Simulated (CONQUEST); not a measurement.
**Single-point calculation of GaP**

System: GaP (P1, 8 atoms in the cell).
Method: Kohn-Sham DFT of a periodic cell, PBE, PseudoDojo NC PBE, no spin polarisation (CONQUEST 1.3).

The structure derives from a Materials Project entry. It belongs to a series of runs on one base structure; here: atoms moved at random by about 0.05 A.

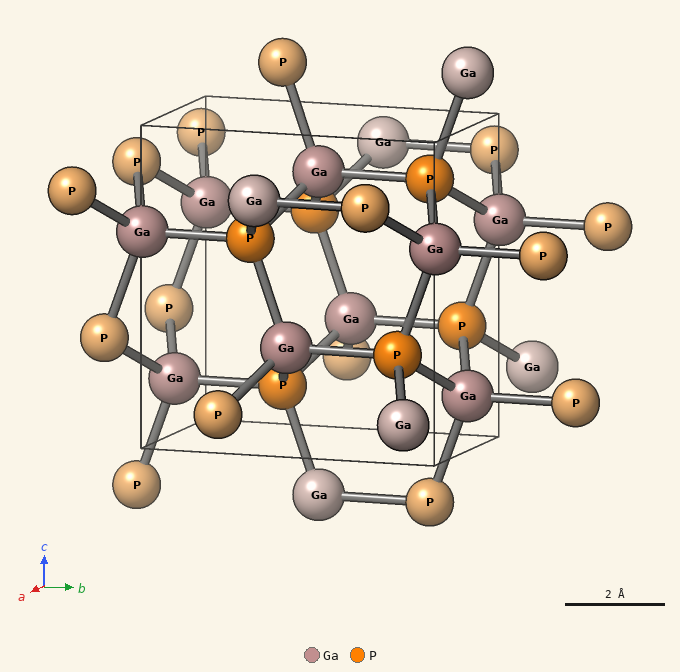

The structure as given in the input (ball-and-stick view of the cell of the calculation, seen slightly off an axis; neighbours outside the cell are drawn fainter). Near neighbours in the crystal (not all of them lie inside the picture): Ga has 4 P at 2.31 to 2.41 Å; P has 4 Ga at 2.31 to 2.41 Å.

The input:
```
IO.Title GaP
IO.Coordinates coords.dat
IO.FractionalAtomicCoords T
IO.Iprint 2
IO.Iprint_init 1
General.NumberOfSpecies 2
General.PseudopotentialType hamann
AtomMove.TypeOfRun static
AtomMove.FullStress T
Grid.GridCutoff 80
DM.SolutionMethod diagon
Diag.MPMesh T
Diag.GammaCentred T
Diag.MPMeshX 7
Diag.MPMeshY 4
Diag.MPMeshZ 4
Diag.kT 0.00183747
minE.SCTolerance 1e-6
SC.MaxIters 100
IO.AtomChargeOutput T
%block ChemicalSpeciesLabel
1 69.720 Ga
2 30.970 P
%endblock
```

Hardware: 1 thread of AMD EPYC (Zen 5), 16 GiB of memory available, shared host.

Run as:
```bash
Conquest
```

What the program printed:
```
Simulation cell dimensions:     7.2598 a0 x    11.9675 a0 x    12.5743 a0

      Atomic coordinates (a0)
         Atom         X         Y         Z  Species
            1    0.0861    0.0864    8.4605        1
            2    3.7160    0.0864    2.1734        1
            3    3.6119    5.9300   10.5409        1
            4    7.2418    5.9300    4.2538        1
            5    3.6055    4.4511    2.1357        2
            6    7.2354    4.4511    8.4229        2
            7    3.5983   10.4597   10.5071        2
            8    7.2282   10.4597    4.2199        2

         Monkhorst-Pack mesh:   7 x   4 x   4 gamma-centred
        This calculation includes non-local pseudopotentials,
         with a maximum core radius of      8.05697590

    Job title: GaP
    Job to be run: static calculation

    Ground state search:
      Support functions represented with PAO basis
      1:1 PAO to SF mapping
      Non-spin-polarised electrons
      Solving for the K matrix using diagonalisation
      Using Fermi-Dirac smearing

    Integration grid size:     32 x   60 x   60

    Integration grid spacing:  0.227 a0 x 0.199 a0 x 0.210 a0

    Number of species:  2
    --------------------------------------------------------
    |   #  mass (au)  Charge (e)  SF Rad (a0)  NSF  Label  |
    --------------------------------------------------------
    |   1     69.720      13.000        8.394   18  Ga     |
    |   2     30.970       5.000        7.033   13  P      |
    --------------------------------------------------------
          SCF tolerance:                 0.00000100
          SCF iterations:               100

    The functional used will be GGA PBE96

           radial cut-off to be used is taken to be max PAO cut-off radius for this species:    8.056976

           greatest ang. mom. for making density from PAOs:  2

           radial cut-off to be used is taken to be max PAO cut-off radius for this species:    6.725484

           greatest ang. mom. for making density from PAOs:  2
    Minimum blocs/proc is     1800. Maximum blocs/proc is     1800
    set_atom_dens: In set_atomic_density, electrons :      72.000000000000
 matrix_size & matrix_size_padH =          124         124

    Screened ion int: energy:    -264.744889513870 Ha

    new_SC_potl: Starting.  Tolerance:  0.10000E-05

    PulayMixSC: Starting Pulay mixing, A_up =  0.500 A_dn =  0.500
    PulayMixSC: Spin non-polarised calculation.
          Harris-Foulkes Energy            :      -333.690052405261270 Ha
          (TS=0 as O(N) or entropic contribution is negligible)
          DFT Total Energy                 :      -333.588959161780053 Ha
          Total number of electrons        :        71.999999999999375
    PulayMixSC: Pulay iteration     1 residual:              0.21664E-02
          Harris-Foulkes Energy            :      -333.641622217401732 Ha
          GroundState Energy (E-(1/2)TS)   :      -333.641622227445566 Ha
          Free Energy (E-TS)               :      -333.641622237489401 Ha
          DFT Total Energy                 :      -333.639927162972810 Ha
          Total number of electrons        :        72.000045831294884
    PulayMixSC: Pulay iteration     2 residual:              0.76855E-03
          Harris-Foulkes Energy            :      -333.640609328011635 Ha
          (TS=0 as O(N) or entropic contribution is negligible)
          DFT Total Energy                 :      -333.640433629417828 Ha
          Total number of electrons        :        72.000069786384927
    PulayMixSC: Pulay iteration     3 residual:              0.31591E-03
          Harris-Foulkes Energy            :      -333.640529579993597 Ha
          (TS=0 as O(N) or entropic contribution is negligible)
          DFT Total Energy                 :      -333.640453580227302 Ha
          Total number of electrons        :        72.000087911727277
    PulayMixSC: Pulay iteration     4 residual:              0.45183E-04
          Harris-Foulkes Energy            :      -333.640513989205431 Ha
          (TS=0 as O(N) or entropic contribution is negligible)
          DFT Total Energy                 :      -333.640487100558801 Ha
          Total number of electrons        :        72.000089033231731
    PulayMixSC: Pulay iteration     5 residual:              0.21267E-04
          Harris-Foulkes Energy            :      -333.640507995856751 Ha
          (TS=0 as O(N) or entropic contribution is negligible)
          DFT Total Energy                 :      -333.640502835932409 Ha
          Total number of electrons        :        72.000089449435038
    PulayMixSC: Pulay iteration     6 residual:              0.66827E-05
          Harris-Foulkes Energy            :      -333.640506761609345 Ha
          (TS=0 as O(N) or entropic contribution is negligible)
          DFT Total Energy                 :      -333.640506146222549 Ha
          Total number of electrons        :        72.000089494360864
    PulayMixSC: Pulay iteration     7 residual:              0.24682E-05
          Harris-Foulkes Energy            :      -333.640506587012055 Ha
          (TS=0 as O(N) or entropic contribution is negligible)
          DFT Total Energy                 :      -333.640506587807693 Ha
          Total number of electrons        :        72.000089503058348
    PulayMixSC: Pulay iteration     8 residual:              0.46304E-06
    PulayMixSC: Reached SCF tolerance of  0.46304E-06 after      8 iterations
      | Number of electrons      =        72.000090
      |* band energy as 2Tr[K.H] =       -41.639382274807744 Ha
      |  screened ion-ion energy =      -264.744889513870305 Ha
      |  Ha correction           =         1.807691855196412 Ha
      |  XC correction           =       -29.063926276578993 Ha
      |* Harris-Foulkes energy   =      -333.640506587012055 Ha
      |* DFT total energy        =      -333.640506587807693 Ha
      |  estimated accuracy      =         0.000000000795637 Ha

    force: Forces on atoms (Ha/a0)
    force:  Atom   X              Y              Z
    force:     1  -0.0117998557  -0.0136820380  -0.0060190398
    force:     2  -0.0117998557  -0.0136820380  -0.0060190398
    force:     3  -0.0013187265   0.0080971563  -0.0033001668
    force:     4  -0.0013187265   0.0080971563  -0.0033001668
    force:     5   0.0010044616   0.0072376336   0.0025257453
    force:     6   0.0010044616   0.0072376336   0.0025257453
    force:     7   0.0121004496  -0.0017213912   0.0057770343
    force:     8   0.0121004496  -0.0017213912   0.0057770343

    force: Maximum force :        0.01368204(Ha/a0) on atom         1 in y direction
    force: Force Residual:        0.01307084 Ha/a0
    force: Total stress:         -3.51672702     0.77375572    -0.71968411 GPa
                             0.77375572    -4.38112479     0.46269497
                            -0.71968411     0.46269497    -3.00800939
    force: Average pressure:      3.63528707 GPa

    force: Finished force
    get_E_and_F: Change in energy during last step of electronic optimisation:  0.17460E-06

    BIBLIOGRAPHY: Please consider citing the following references in the conquest.bib file

    CONQUEST:         Bowler2002pt, Miyazaki2004, Nakata2020
    Basis:            Bowler2019
    DM:               Bowler:2006xr
    Pseudopotentials: Hamann2013, Bowler2019
    XC functional:    Perdew1996
```

File coords.dat:
```
    7.2597965405     0.0000000000     0.0000000000
    0.0000000000    11.9675084254     0.0000000000
    0.0000000000     0.0000000000    12.5743364603
8
  0.0118645000   0.0072180000   0.6728405000 1 T T T
  0.5118645000   0.0072180000   0.1728405000 1 T T T
  0.4975165000   0.4955080000   0.8382905000 1 T T T
  0.9975165000   0.4955080000   0.3382905000 1 T T T
  0.4966415000   0.3719340000   0.1698445000 2 T T T
  0.9966415000   0.3719340000   0.6698445000 2 T T T
  0.4956445000   0.8740070000   0.8355965000 2 T T T
  0.9956445000   0.8740070000   0.3355965000 2 T T T
```

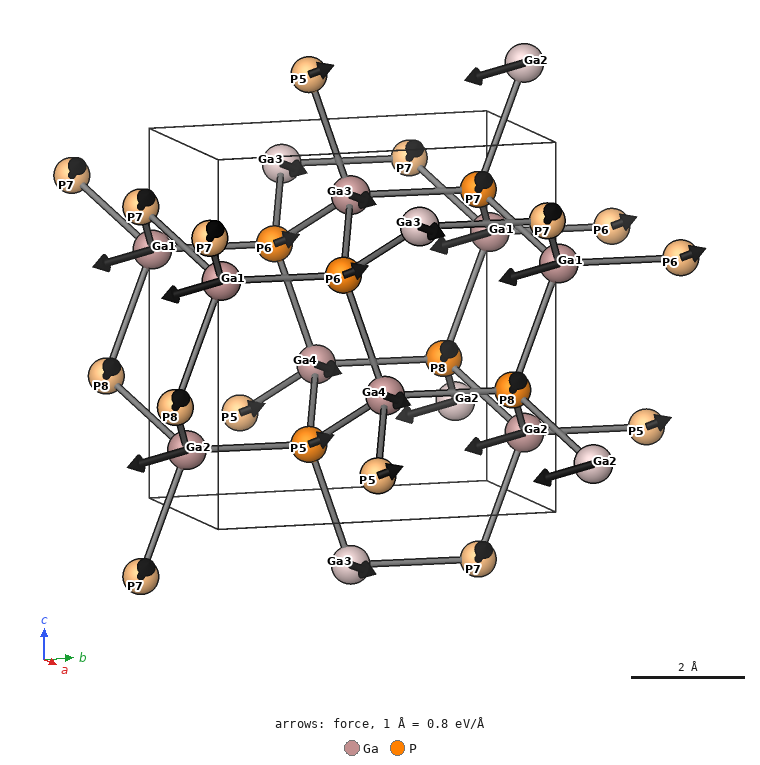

Forces on the atoms as black arrows (ball-and-stick view of the cell of the calculation, seen slightly off an axis; neighbours outside the cell are drawn fainter; atoms are numbered from 1 in the order of the input). The largest act on Ga1, Ga2 (0.98 eV/Å); P7, P8 (0.70 eV/Å); Ga3, Ga4 (0.45 eV/Å); P5, P6 (0.40 eV/Å). The geometry is not a stationary point of this energy.

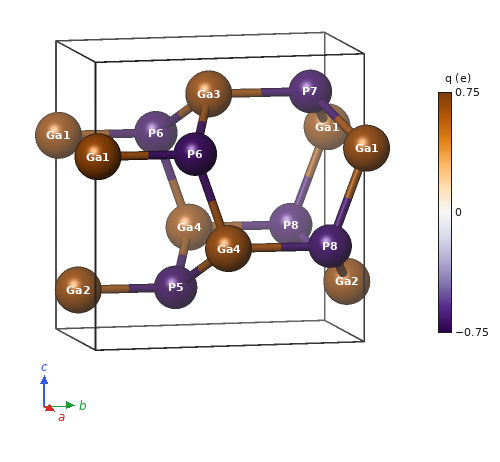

Mulliken charges, as the colour of each atom (ball-and-stick view of the cell of the calculation, seen slightly off an axis; atoms are numbered from 1 in the order of the input). By element: Ga +0.70 and P −0.71 to −0.69 e.

Summary:

```json
{"quantity": "outcome", "value": "converged"}
{"quantity": "space group (tolerance 0.01 Å)", "value": "P1 (1)"}
{"quantity": "electrons treated", "value": "72"}
{"quantity": "free energy", "value": "−9078.8207 eV"}
{"quantity": "Fermi energy", "value": "−4.529 eV"}
{"quantity": "gap on the k-point mesh", "value": "1.22 eV"}
{"quantity": "pressure", "value": "3.64 GPa"}
{"quantity": "largest force (length of the vector)", "value": "0.979 eV/Å"}
{"quantity": "wall time", "value": "55 s"}
{"quantity": "peak memory", "value": "1.1 GiB"}
```
